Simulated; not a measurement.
# Native defects in NaCl

Native defects in NaCl (Fm3̄m): a Cl vacancy (V_Cl); a Na interstitial (Na_i), placed in a void with 8 neighbours; a Cl interstitial (Cl_i), placed in a void with 8 neighbours. All were run with HSE06. Each line is the lowest formation energy of one defect, its slope the charge, its dots the transition levels.

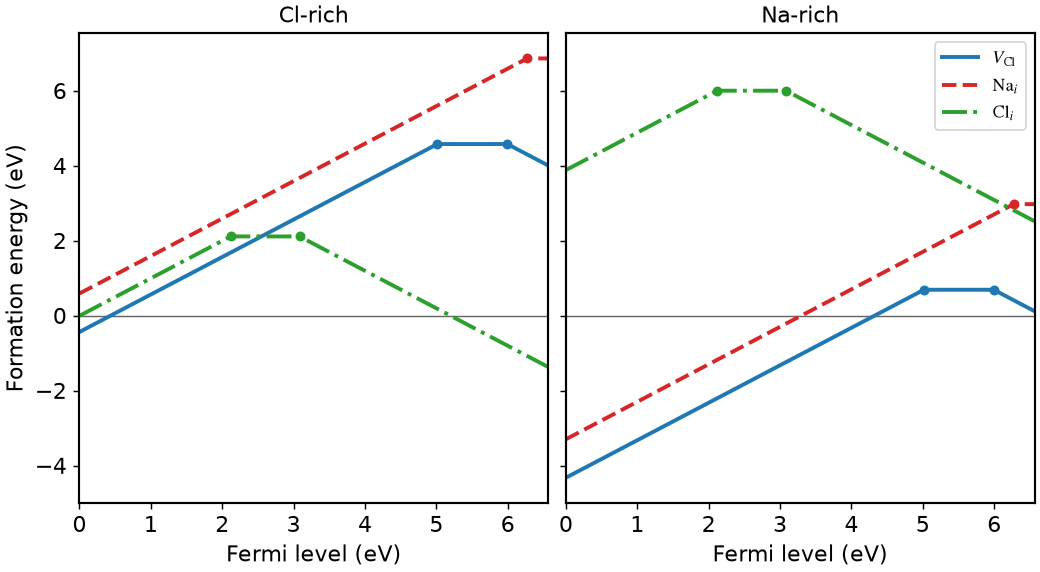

Under Cl-rich conditions the cheapest of these three at the valence edge is V_Cl (+1, −0.43 eV) and at the conduction edge Cl_i (−1, −1.37 eV). Under Na-rich conditions the cheapest of these three at the valence edge is V_Cl (+1, −4.32 eV), and it stays so at the conduction edge (−1, 0.12 eV). Antisites weren't run.

| defect | charge states | transition levels above the valence edge (eV) |
| --- | --- | --- |
| V_Cl | +1 to −1 | +1/0 at 5.01 and 0/−1 at 5.99 |
| Na_i | +1 to 0 | +1/0 at 6.27 |
| Cl_i | +1 to −1 | +1/0 at 2.12 and 0/−1 at 3.08 |

Charged states carry finite-size corrections of up to 0.51 eV. Where a line runs below zero the crystal would take up the defect until the Fermi level has moved. The gap is 6.57 eV in HSE06; for gaps this wide it too falls short as a rule. Each limit is set by that element alone; where another compound of these elements is stable, the true range is narrower.

Unless a measurement is named, the values are calculated.

Wall times in the study that this comes from, which may hold more runs than are used here, on shared hosts:

| run | level | formula | atoms | charge | k-mesh | cutoff | hardware | runs | wall time |
| --- | --- | --- | --- | --- | --- | --- | --- | --- | --- |
| relaxation of atoms, from a saved state | HSE06 | Na27Cl26 | 53 | -1 to +1 | 1×1×1 | 420 eV | 8 threads of Arm Neoverse V1 | 2 | 53 to 99 s each |
| relaxation of atoms, from a saved state | HSE06, spin-polarised | Na27Cl26 | 53 | 0 | 1×1×1 | 420 eV | 8 threads of Arm Neoverse V1 | 1 | 3.5 min |
| SCF, from a saved state | HSE06 | Na27Cl26 | 53 | -1 to +1 | 1×1×1 | 420 eV | 8 threads of Arm Neoverse V1 | 2 | 2.5 to 2.8 min each |
| SCF and fields at the nuclei, from a saved state | HSE06, spin-polarised | Na27Cl26 | 53 | 0 | 1×1×1 | 420 eV | 8 threads of Arm Neoverse V1 | 1 | 7.8 min |
| SCF | HSE06 | NaCl | 2 to 54 | 0 | 1×1×1 to 6×6×6 | 420 eV | 8 threads of Arm Neoverse V1 | 2 | 2.3 s to 2.1 min each |
| relaxation of atoms, from a saved state | HSE06 | Na28Cl27 | 55 | -1 to +1 | 1×1×1 | 420 eV | 4 threads of Arm Neoverse V2 | 2 | 87 s to 2.5 min each |
| relaxation of atoms, from a saved state | HSE06, spin-polarised | Na28Cl27 | 55 | 0 | 1×1×1 | 420 eV | 4 threads of Arm Neoverse V2 | 1 | 3 min |
| SCF, from a saved state | HSE06 | Na28Cl27 | 55 | -1 to +1 | 1×1×1 | 420 eV | 4 threads of Arm Neoverse V2 | 2 | 4.3 min each |
| SCF and fields at the nuclei, from a saved state | HSE06, spin-polarised | Na28Cl27 | 55 | 0 | 1×1×1 | 420 eV | 4 threads of Arm Neoverse V2 | 1 | 13 min |
| SCF | HSE06 | NaCl | 2 to 54 | 0 | 1×1×1 to 6×6×6 | 420 eV | 4 threads of Arm Neoverse V2 | 2 | 3.4 s to 3.5 min each |
| place-levels (post-processing) | HSE06 | Na28Cl27 | 55 | 0 | – | – | 4 threads of Arm Neoverse V2 | 1 | 0.18 s |
| relaxation of atoms, from a saved state | HSE06 | Na27Cl28 | 55 | -1 to +1 | 1×1×1 | 420 eV | 4 threads of Arm Neoverse V1 | 2 | 1.7 to 4.4 min each |
| relaxation of atoms, from a saved state | HSE06, spin-polarised | Na27Cl28 | 55 | 0 | 1×1×1 | 420 eV | 4 threads of Arm Neoverse V1 | 1 | 10 min |
| SCF, from a saved state | HSE06 | Na27Cl28 | 55 | -1 to +1 | 1×1×1 | 420 eV | 4 threads of Arm Neoverse V1 | 2 | 4.6 to 5.1 min each |
| SCF and fields at the nuclei, from a saved state | HSE06, spin-polarised | Na27Cl28 | 55 | 0 | 1×1×1 | 420 eV | 4 threads of Arm Neoverse V1 | 1 | 12 min |
| SCF | HSE06 | NaCl | 2 to 54 | 0 | 1×1×1 to 6×6×6 | 420 eV | 4 threads of Arm Neoverse V1 | 2 | 3.9 s to 3.7 min each |
| place-levels (post-processing) | HSE06 | Na27Cl28 | 55 | 0 | – | – | 4 threads of Arm Neoverse V1 | 1 | 0.22 s |

Each time is that of one step. Some steps read the files of earlier runs, which need not all be listed here.
